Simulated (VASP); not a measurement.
# Gap of InP, level by level, part 3 of 5

How does the gap of InP depend on the functional? LASPH is on for some levels and off for others; the table marks which. The start is a cell from a database of measured crystal structures.

VASP 6.6.1, plane waves and PAW; the level of theory is named at each step.

Still holding for the runs below: Spin-orbit coupling is off here; with elements this heavy it splits and shifts levels by tenths of an eV or more.

So far, least gap on mesh and path (eV): step 2 (bands, level LDA, k 4×4×4) 0.469; step 4 (bands, level r2SCAN, k 4×4×4) 1.14; step 5 (bands, level TB-mBJ, k 4×4×4) 1.68; step 6 (bands, level BLYP, k 4×4×4) 0.588; step 7 (bands, level TPSS, k 4×4×4) 0.812.

## (8) Starting orbitals for the hybrid with PBE, k 4×4×4

This step: PBE; plane waves and PAW (In_d, P) (VASP 6.6.1).

A hybrid converges badly from random orbitals, so a cheap semilocal run writes a WAVECAR on the same mesh first.

INCAR reads:

```
SYSTEM = InP
PREC = Accurate
ENCUT = 400
EDIFF = 1E-05
NELM = 100
ISMEAR = 0
SIGMA = 0.02
LREAL = .FALSE.
ALGO = Normal
GGA = PE
NBANDS = 15
LORBIT = 11
LWAVE = .TRUE.
LCHARG = .FALSE.
KPAR = 4
```

POSCAR reads:

```
InP
1.0
    0.0000000000      2.9343500000      2.9343500000
    2.9343500000      0.0000000000      2.9343500000
    2.9343500000      2.9343500000      0.0000000000
In P
1 1
Direct
    0.0000000000      0.0000000000      0.0000000000
    0.2500000000      0.2500000000      0.2500000000
```

KPOINTS reads:

```
Automatic mesh
0
Gamma
4 4 4
0 0 0
```

The projector-augmented-wave data sets are In_d and P (PBE family, release 64).

Launch:

```bash
$ mpirun -np 4 vasp_std
```

Numbers of over 12 decimals in the logs are rounded to 6 here.

The log of the run:

```text
[... set-up lines as in an earlier step ...]
 entering main loop
       N       E                     dE             d eps       ncg     rms          rms(c)
DAV:   1     0.108221507771E+03    0.10822E+03   -0.74554E+03   240   0.113E+03
DAV:   2    -0.121304497430E+01   -0.10943E+03   -0.10465E+03   268   0.283E+02
DAV:   3    -0.853414990798E+01   -0.73211E+01   -0.72868E+01   310   0.777E+01
DAV:   4    -0.872081856355E+01   -0.18667E+00   -0.18657E+00   312   0.132E+01
DAV:   5    -0.872957494516E+01   -0.87564E-02   -0.87557E-02   351   0.251E+00    0.567E+00
DAV:   6    -0.830519504441E+01    0.42438E+00   -0.67895E-01   397   0.140E+01    0.347E+00
DAV:   7    -0.827336483438E+01    0.31830E-01   -0.19294E-01   328   0.358E+00    0.127E+00
DAV:   8    -0.827439901129E+01   -0.10342E-02   -0.18190E-02   325   0.176E+00    0.374E-01
DAV:   9    -0.827533621630E+01   -0.93721E-03   -0.21158E-03   268   0.563E-01    0.194E-01
DAV:  10    -0.827541984771E+01   -0.83631E-04   -0.23068E-04   409   0.152E-01    0.138E-01
DAV:  11    -0.827546936818E+01   -0.49520E-04   -0.24505E-05   247   0.411E-02    0.560E-02
DAV:  12    -0.827549290015E+01   -0.23532E-04   -0.50586E-05   282   0.103E-01    0.212E-02
DAV:  13    -0.827549326529E+01   -0.36514E-06   -0.20201E-06   176   0.125E-02
   1 F= -.82754933E+01 E0= -.82754933E+01  d E =-.108845E-24
 writing wavefunctions
```

Elapsed: 1.8 s, on 4 MPI ranks of Intel Xeon 6975P-C (Granite Rapids), shared host; peak memory 0.54 GiB.

Parts of OUTCAR (step 8):

```text
   k-points           NKPTS =      8   k-points in BZ     NKDIM =      8   number of bands    NBANDS=     15

   NELECT =      18.0000    total number of electrons

 E-fermi :   5.3327

 k-point     1 :       0.0000    0.0000    0.0000
  band No.  band energies     occupation
    ...
      5      -8.8875      2.00000
      6      -6.3050      2.00000
      7       5.1913      2.00000
      8       5.1913      2.00000
      9       5.1913      2.00000
     10       5.8677      0.00000
     11       9.2513      0.00000
     12       9.2513      0.00000
     13       9.2513      0.00000
     14      13.7377      0.00000
    ...

  Total        1.0007065      1.0007065      1.0007065     -0.0000000     -0.0000000      0.0000000
  in kB       31.7286468     31.7286468     31.7286468     -0.0000000     -0.0000000      0.0000000
  external PRESSURE =      31.7286468 kB  Pullay stress =       0.0000000 kB

 POSITION                                       TOTAL-FORCE (eV/Angst)
 -----------------------------------------------------------------------------------
      0.00000      0.00000      0.00000        -0.000000     -0.000000      0.000000
      1.46717      1.46717      1.46717         0.000000      0.000000     -0.000000
 -----------------------------------------------------------------------------------
    total drift:                                0.000000      0.000000     -0.000000

  FREE ENERGIE OF THE ION-ELECTRON SYSTEM (eV)
  ---------------------------------------------------
  free  energy   TOTEN  =        -8.2754932653 eV

  energy  without entropy=       -8.2754932653  energy(sigma->0) =       -8.27549327

[... 8 parts as in an earlier step ...]

[... 8 further parts left out ...]
```

The gap is read on the k-mesh alone, so it is an upper bound where the band edges lie off the mesh.

A gap read on the k-mesh alone can miss the band edges.

This step gave:

| Item | Value |
| --- | --- |
| SCF cycles | 13 |
| bands | 15 |
| free energy (TOTEN) | -8.275 eV |
| Fermi energy | 5.333 eV |
| pressure | 3.173 GPa |
| gap on the k-mesh | 0.6764 eV |
| least direct gap on the k-mesh | 0.6764 eV |

## (9) Bands with HSE06, k 4×4×4

This step: HSE06; plane waves and PAW (In_d, P) (VASP 6.6.1).

HSE06 mixes in a quarter of exact exchange at short range, at far higher cost; in semiconductors this cures much of the gap error, while metals seldom gain.

INCAR reads:

```
SYSTEM = InP
PREC = Accurate
ENCUT = 400
EDIFF = 1E-06
NELM = 100
ISMEAR = 0
SIGMA = 0.02
LREAL = .FALSE.
ALGO = Normal
LHFCALC = .TRUE.
AEXX = 0.25
GGA = PE
HFSCREEN = 0.2
LASPH = .TRUE.
NBANDS = 15
PRECFOCK = Fast
LORBIT = 11
LWAVE = .FALSE.
LCHARG = .FALSE.
KPAR = 4
```

POSCAR is that of step 8.

KPOINTS is that of step 8.

KPOINTS_OPT reads:

```
Line mode
6
Line-mode
Reciprocal
  0.00000000   0.00000000   0.00000000 GAMMA
  0.50000000   0.00000000   0.50000000 X

  0.50000000   0.00000000   0.50000000 X
  0.50000000   0.25000000   0.75000000 W

  0.50000000   0.25000000   0.75000000 W
  0.37500000   0.37500000   0.75000000 K

  0.37500000   0.37500000   0.75000000 K
  0.00000000   0.00000000   0.00000000 GAMMA

  0.00000000   0.00000000   0.00000000 GAMMA
  0.50000000   0.50000000   0.50000000 L

  0.50000000   0.50000000   0.50000000 L
  0.62500000   0.25000000   0.62500000 U

  0.62500000   0.25000000   0.62500000 U
  0.50000000   0.25000000   0.75000000 W

  0.50000000   0.25000000   0.75000000 W
  0.50000000   0.50000000   0.50000000 L

  0.50000000   0.50000000   0.50000000 L
  0.37500000   0.37500000   0.75000000 K

  0.62500000   0.25000000   0.62500000 U
  0.50000000   0.00000000   0.50000000 X
```

The WAVECAR or CHGCAR of an earlier step is read.

Launch:

```bash
$ mpirun -np 4 vasp_std
```

The log of the run:

```text
[banner, memory and clock lines left out]
running    4 mpi-ranks, on    1 nodes
[...]
LDA part: xc-table for (Slater+PW92), standard interpolation
 found WAVECAR, reading the header
 POSCAR, INCAR and KPOINTS ok, starting setup
[...]
reading WAVECAR
 the WAVECAR file was read successfully
 initial charge from wavefunction
 entering main loop
       N       E                     dE             d eps       ncg     rms          rms(c)
DAV:   1    -0.992131530211E+01   -0.99213E+01   -0.36546E-01   320   0.829E+00    0.360E+00
DAV:   2    -0.992731306469E+01   -0.59978E-02   -0.36095E-02   307   0.166E+00    0.374E+00
DAV:   3    -0.992694600686E+01    0.36706E-03   -0.14839E-03   341   0.575E-01    0.250E+00
DAV:   4    -0.992679071443E+01    0.15529E-03   -0.19659E-04   364   0.187E-01    0.158E+00
DAV:   5    -0.992674660762E+01    0.44107E-04   -0.37348E-05   319   0.713E-02    0.962E-01
DAV:   6    -0.992673372166E+01    0.12886E-04   -0.10234E-05   318   0.352E-02    0.584E-01
DAV:   7    -0.992672921732E+01    0.45043E-05   -0.20784E-06   224   0.176E-02    0.354E-01
DAV:   8    -0.992672856897E+01    0.64835E-06   -0.75953E-07   142   0.967E-03
   1 F= -.99267286E+01 E0= -.99267286E+01  d E =-.230356E-31
 Start KPOINTS_OPT (optional k-point list driver)
k-point batch [1-8\60]
       N       E                     dE             ncg
DAV:   1     0.221488082032E+03   -0.25633E+04      240
DAV:   2    -0.806449764261E+03   -0.10279E+04      247
DAV:   3    -0.880422304315E+03   -0.73973E+02      317
DAV:   4    -0.882883024218E+03   -0.24607E+01      332
DAV:   5    -0.882974842562E+03   -0.91818E-01      386
DAV:   6    -0.882976898715E+03   -0.20562E-02      354
DAV:   7    -0.882976944007E+03   -0.45292E-04      386
DAV:   8    -0.882976944593E+03   -0.58537E-06      289
[...]
k-point batch [57-60\60]
       N       E                     dE             ncg
DAV:   1     0.224263948353E+04   -0.23423E+04      127
DAV:   2     0.176502961659E+04   -0.47761E+03      134
DAV:   3     0.173609028874E+04   -0.28939E+02      148
DAV:   4     0.173527023688E+04   -0.82005E+00      184
DAV:   5     0.173524088677E+04   -0.29350E-01      192
DAV:   6     0.173523995703E+04   -0.92975E-03      192
DAV:   7     0.173523993884E+04   -0.18186E-04      192
DAV:   8     0.173523993866E+04   -0.18632E-06      144
```

Run time: 71 s. Hardware: 4 MPI ranks; peak memory 0.98 GiB.

Parts of OUTCAR (step 9):

```text
 POSITION                                       TOTAL-FORCE (eV/Angst)
 -----------------------------------------------------------------------------------
      0.00000      0.00000      0.00000         0.000000      0.000000      0.000000
      1.46717      1.46717      1.46717        -0.000000     -0.000000     -0.000000
 -----------------------------------------------------------------------------------
    total drift:                                0.000169      0.000158      0.000109

  FREE ENERGIE OF THE ION-ELECTRON SYSTEM (eV)
  ---------------------------------------------------
  free  energy   TOTEN  =        -9.9267285690 eV

  energy  without entropy=       -9.9267285690  energy(sigma->0) =       -9.92672857

[... 1 part as in an earlier step ...]

[... 2 further parts left out ...]
[key lines of the parts left out:]
E-fermi :   4.8930
```

The k-mesh is coarse for exact exchange; levels may shift by about 0.1 eV on a finer one.

Electronic bands along the path, in eV, zero at the valence-band top; v1 is the highest filled band, c1 the lowest empty one:

```tsv
point	v3	v2	v1	c1	c2	c3	c4
Γ	0.00	0.00	0.00	1.53	4.94	4.94	4.94
X	-6.23	-2.53	-2.53	2.40	3.02	10.44	10.91
W	-6.05	-3.20	-3.13	5.06	5.41	6.52	7.06
K	-6.06	-3.57	-2.11	3.08	5.30	8.57	8.62
Γ	0.00	0.00	0.00	1.53	4.94	4.94	4.94
L	-6.22	-1.05	-1.05	2.29	5.67	5.67	8.06
U	-6.06	-3.57	-2.11	3.08	5.30	8.57	8.62
W	-6.05	-3.20	-3.13	5.06	5.41	6.52	7.06
L	-6.22	-1.05	-1.05	2.29	5.67	5.67	8.06
K	-6.06	-3.57	-2.11	3.08	5.30	8.57	8.62
jump to U	-6.06	-3.57	-2.11	3.08	5.30	8.57	8.62
X	-6.23	-2.53	-2.53	2.40	3.02	10.44	10.91
```

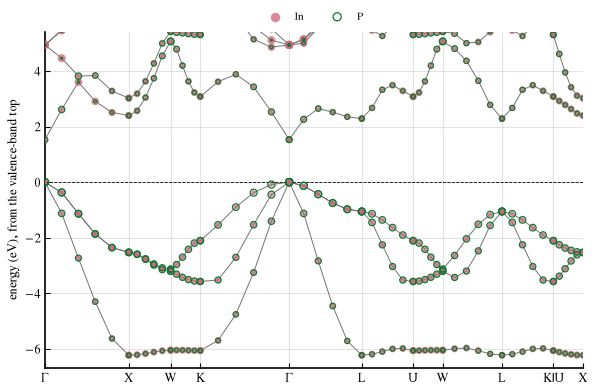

Electronic bands along the path; dots are coloured as in the legend, and their area grows with the weight.

The gap is 1.53 eV, direct at Γ. Against LDA that is +1.06 eV; this run took 9.1 times the core time, on fewer points of the path.

## (10) Bands with PBE0, k 4×4×4

This step: PBE0; plane waves and PAW (In_d, P) (VASP 6.6.1).

PBE0 keeps a quarter of exact exchange at all ranges; it tends to overshoot small gaps.

INCAR: that of step 9 with these lines changed.

```diff
@@ -12,3 +12,2 @@
 GGA = PE
-HFSCREEN = 0.2
 LASPH = .TRUE.
@@ -16,2 +15,3 @@
 PRECFOCK = Fast
+HFRCUT = -1
 LORBIT = 11
```

POSCAR is that of step 9.

KPOINTS is that of step 9.

KPOINTS_OPT is that of step 9.

Launch:

```bash
$ mpirun -np 4 vasp_std
```

The log of the run:

```text
[banner, memory and clock lines left out]
running    4 mpi-ranks, on    1 nodes
[...]
LDA part: xc-table for (Slater+PW92), standard interpolation
 found WAVECAR, reading the header
 POSCAR, INCAR and KPOINTS ok, starting setup
[...]
HFRCUT set to (new)   9.173865
 reading WAVECAR
 the WAVECAR file was read successfully
 initial charge from wavefunction
 entering main loop
       N       E                     dE             d eps       ncg     rms          rms(c)
DAV:   1    -0.107892470788E+02   -0.10789E+02   -0.37398E-01   297   0.791E+00    0.378E+00
DAV:   2    -0.107987027399E+02   -0.94557E-02   -0.42594E-02   316   0.155E+00    0.422E+00
DAV:   3    -0.107986257552E+02    0.76985E-04   -0.15990E-03   317   0.518E-01    0.284E+00
DAV:   4    -0.107984875768E+02    0.13818E-03   -0.23500E-04   381   0.180E-01    0.184E+00
DAV:   5    -0.107984480608E+02    0.39516E-04   -0.42979E-05   326   0.713E-02    0.113E+00
DAV:   6    -0.107984388281E+02    0.92327E-05   -0.14290E-05   326   0.372E-02    0.700E-01
DAV:   7    -0.107984360510E+02    0.27771E-05   -0.27631E-06   268   0.183E-02    0.430E-01
DAV:   8    -0.107984351503E+02    0.90062E-06   -0.72127E-07   134   0.953E-03
   1 F= -.10798435E+02 E0= -.10798435E+02  d E =-.314601E-21
 Start KPOINTS_OPT (optional k-point list driver)
k-point batch [1-8\60]
       N       E                     dE             ncg
DAV:   1     0.196816872573E+03   -0.25879E+04      240
DAV:   2    -0.861511599860E+03   -0.10583E+04      247
DAV:   3    -0.937543552940E+03   -0.76032E+02      310
DAV:   4    -0.940105604670E+03   -0.25621E+01      339
DAV:   5    -0.940200736784E+03   -0.95132E-01      378
DAV:   6    -0.940203522564E+03   -0.27858E-02      362
DAV:   7    -0.940203575540E+03   -0.52977E-04      378
DAV:   8    -0.940203576404E+03   -0.86388E-06      297
[...]
k-point batch [57-60\60]
       N       E                     dE             ncg
DAV:   1     0.222701125286E+04   -0.23580E+04      127
DAV:   2     0.173672485011E+04   -0.49029E+03      134
DAV:   3     0.170700644065E+04   -0.29718E+02      148
DAV:   4     0.170616779417E+04   -0.83865E+00      184
DAV:   5     0.170613737936E+04   -0.30415E-01      192
DAV:   6     0.170613640261E+04   -0.97675E-03      192
DAV:   7     0.170613638281E+04   -0.19799E-04      192
DAV:   8     0.170613638261E+04   -0.20571E-06      144
```

Elapsed: 68 s, on 4 MPI ranks; peak memory 0.62 GiB; 4.5 min of CPU time.

OUTCAR, selected parts (step 10):

```text
 POSITION                                       TOTAL-FORCE (eV/Angst)
 -----------------------------------------------------------------------------------
      0.00000      0.00000      0.00000         0.000000      0.000000      0.000000
      1.46717      1.46717      1.46717        -0.000000     -0.000000     -0.000000
 -----------------------------------------------------------------------------------
    total drift:                                0.000129      0.000135      0.000096

  FREE ENERGIE OF THE ION-ELECTRON SYSTEM (eV)
  ---------------------------------------------------
  free  energy   TOTEN  =       -10.7984351503 eV

  energy  without entropy=      -10.7984351503  energy(sigma->0) =      -10.79843515

[... 2 parts as in an earlier step ...]

[... 1 further part left out ...]
[key lines of the parts left out:]
E-fermi :   4.5149
```

The k-mesh is coarse for unscreened exact exchange, which converges slowly with it.

The electronic bands at the labelled points (eV, zero at the valence-band top; v1 is the highest filled band, c1 the lowest empty one):

```tsv
point	v3	v2	v1	c1	c2	c3	c4
Γ	0.00	0.00	0.00	2.19	5.63	5.63	5.63
X	-6.30	-2.56	-2.56	3.06	3.70	11.15	11.63
W	-6.12	-3.24	-3.16	5.75	6.12	7.21	7.75
K	-6.12	-3.64	-2.15	3.75	6.01	9.28	9.34
Γ	0.00	0.00	0.00	2.19	5.63	5.63	5.63
L	-6.31	-1.07	-1.07	2.96	6.37	6.37	8.75
U	-6.12	-3.64	-2.15	3.75	6.01	9.28	9.34
W	-6.12	-3.24	-3.16	5.75	6.12	7.21	7.75
L	-6.31	-1.07	-1.07	2.96	6.37	6.37	8.75
K	-6.12	-3.64	-2.15	3.75	6.01	9.28	9.34
jump to U	-6.12	-3.64	-2.15	3.75	6.01	9.28	9.34
X	-6.30	-2.56	-2.56	3.06	3.70	11.15	11.63
```

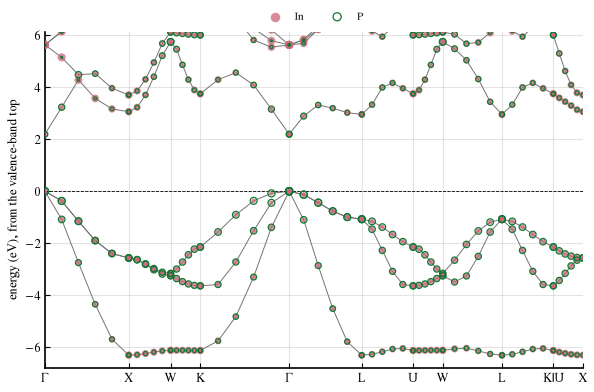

Electronic bands along the path; dots are coloured as in the legend, and their area grows with the weight.

The gap is 2.19 eV, direct at Γ. Against LDA that is +1.72 eV; this run took 8.7 times the core time, on fewer points of the path.

## (11) Bands with HSEsol, k 4×4×4

This step: HSEsol; plane waves and PAW (In_d, P) (VASP 6.6.1).

HSEsol is the screened hybrid built on PBEsol.

INCAR: that of step 10 with these lines changed.

```diff
@@ -11,3 +11,4 @@
 AEXX = 0.25
-GGA = PE
+GGA = PS
+HFSCREEN = 0.2
 LASPH = .TRUE.
@@ -15,3 +16,2 @@
 PRECFOCK = Fast
-HFRCUT = -1
 LORBIT = 11
```

POSCAR is that of step 10.

KPOINTS is that of step 10.

KPOINTS_OPT is that of step 10.

Launch:

```bash
$ mpirun -np 4 vasp_std
```

The log of the run:

```text
[banner, memory and clock lines left out]
running    4 mpi-ranks, on    1 nodes
[...]
[... a notice as in an earlier step ...]

 LDA part: xc-table for (Slater+PW92), standard interpolation
 found WAVECAR, reading the header
 POSCAR, INCAR and KPOINTS ok, starting setup
[...]
reading WAVECAR
 the WAVECAR file was read successfully
 initial charge from wavefunction
 entering main loop
       N       E                     dE             d eps       ncg     rms          rms(c)
DAV:   1    -0.104338652470E+02   -0.10434E+02   -0.31364E-01   299   0.573E+00    0.385E+00
DAV:   2    -0.104380323698E+02   -0.41671E-02   -0.26007E-02   328   0.130E+00    0.347E+00
DAV:   3    -0.104379026347E+02    0.12974E-03   -0.15479E-03   312   0.382E-01    0.228E+00
DAV:   4    -0.104378877736E+02    0.14861E-04   -0.19070E-04   296   0.942E-02    0.141E+00
DAV:   5    -0.104378659951E+02    0.21778E-04   -0.16296E-05   381   0.347E-02    0.882E-01
DAV:   6    -0.104378580262E+02    0.79690E-05   -0.45262E-06   349   0.210E-02    0.532E-01
DAV:   7    -0.104378560727E+02    0.19535E-05   -0.16775E-06   266   0.126E-02    0.320E-01
DAV:   8    -0.104378558069E+02    0.26586E-06   -0.50282E-07   120   0.775E-03
   1 F= -.10437856E+02 E0= -.10437856E+02  d E =-.257994E-30
 Start KPOINTS_OPT (optional k-point list driver)
k-point batch [1-8\60]
       N       E                     dE             ncg
DAV:   1     0.210006955900E+03   -0.25748E+04      240
DAV:   2    -0.816617341708E+03   -0.10266E+04      247
DAV:   3    -0.890328933943E+03   -0.73712E+02      317
DAV:   4    -0.892798278937E+03   -0.24693E+01      332
DAV:   5    -0.892891043557E+03   -0.92765E-01      386
DAV:   6    -0.892893127460E+03   -0.20839E-02      347
DAV:   7    -0.892893173028E+03   -0.45568E-04      393
DAV:   8    -0.892893173619E+03   -0.59071E-06      282
[...]
k-point batch [57-60\60]
       N       E                     dE             ncg
DAV:   1     0.223690922945E+04   -0.23481E+04      127
DAV:   2     0.175981707179E+04   -0.47709E+03      134
DAV:   3     0.173091575061E+04   -0.28901E+02      148
DAV:   4     0.173009857776E+04   -0.81717E+00      184
DAV:   5     0.173006936844E+04   -0.29209E-01      192
DAV:   6     0.173006843404E+04   -0.93440E-03      192
DAV:   7     0.173006841569E+04   -0.18352E-04      192
DAV:   8     0.173006841550E+04   -0.19085E-06      144
```

Elapsed: 71 s, on 4 MPI ranks; peak memory 0.99 GiB; 4.7 min of CPU time.

From OUTCAR (step 11):

```text
 POSITION                                       TOTAL-FORCE (eV/Angst)
 -----------------------------------------------------------------------------------
      0.00000      0.00000      0.00000         0.000000      0.000000      0.000000
      1.46717      1.46717      1.46717        -0.000000     -0.000000     -0.000000
 -----------------------------------------------------------------------------------
    total drift:                                0.000185      0.000153      0.000123

  FREE ENERGIE OF THE ION-ELECTRON SYSTEM (eV)
  ---------------------------------------------------
  free  energy   TOTEN  =       -10.4378558069 eV

  energy  without entropy=      -10.4378558069  energy(sigma->0) =      -10.43785581

[... 2 parts as in an earlier step ...]

[... 1 further part left out ...]
[key lines of the parts left out:]
E-fermi :   4.8224
```

Electronic bands along the path, in eV, zero at the valence-band top; v1 is the highest filled band, c1 the lowest empty one:

```tsv
point	v3	v2	v1	c1	c2	c3	c4
Γ	0.00	0.00	0.00	1.42	4.87	4.87	4.87
X	-6.29	-2.55	-2.55	2.28	2.93	10.33	10.83
W	-6.11	-3.24	-3.18	4.98	5.37	6.43	6.96
K	-6.12	-3.62	-2.13	2.98	5.24	8.48	8.56
Γ	0.00	0.00	0.00	1.42	4.87	4.87	4.87
L	-6.29	-1.07	-1.07	2.18	5.61	5.61	7.92
U	-6.12	-3.62	-2.13	2.98	5.24	8.48	8.56
W	-6.11	-3.24	-3.18	4.98	5.37	6.43	6.96
L	-6.29	-1.07	-1.07	2.18	5.61	5.61	7.92
K	-6.12	-3.62	-2.13	2.98	5.24	8.48	8.56
jump to U	-6.12	-3.62	-2.13	2.98	5.24	8.48	8.56
X	-6.29	-2.55	-2.55	2.28	2.93	10.33	10.83
```

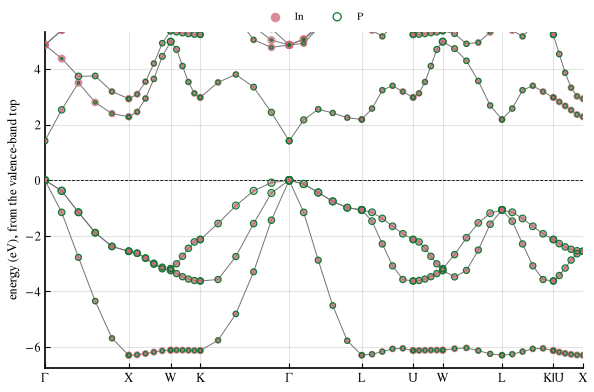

Electronic bands along the path; dots are coloured as in the legend, and their area grows with the weight.

The gap is 1.42 eV, direct at Γ. Against LDA that is +0.95 eV; this run took 9.1 times the core time, on fewer points of the path.

(Continued in part 4 of 5.)

[Lines on the potential files, build, host, timing and source positions are cut from VASP's logs without a mark.]

[Logs are printed without paths, hosts, clocks, repeated set-up lines and the standing remarks that a program may print on its own settings, such as how far it seeks lower states.]

[Hosts, paths, dates, database ids (printed as entryN), source tags and the programs' standing remarks are cut or masked in the printed files.]

[A measured line is paired with the nearest computed mode of its activity, which favours agreement.]

[In band tables of VASP the shares of atoms and orbitals are scaled to a sum of 1 inside the atoms' spheres.]
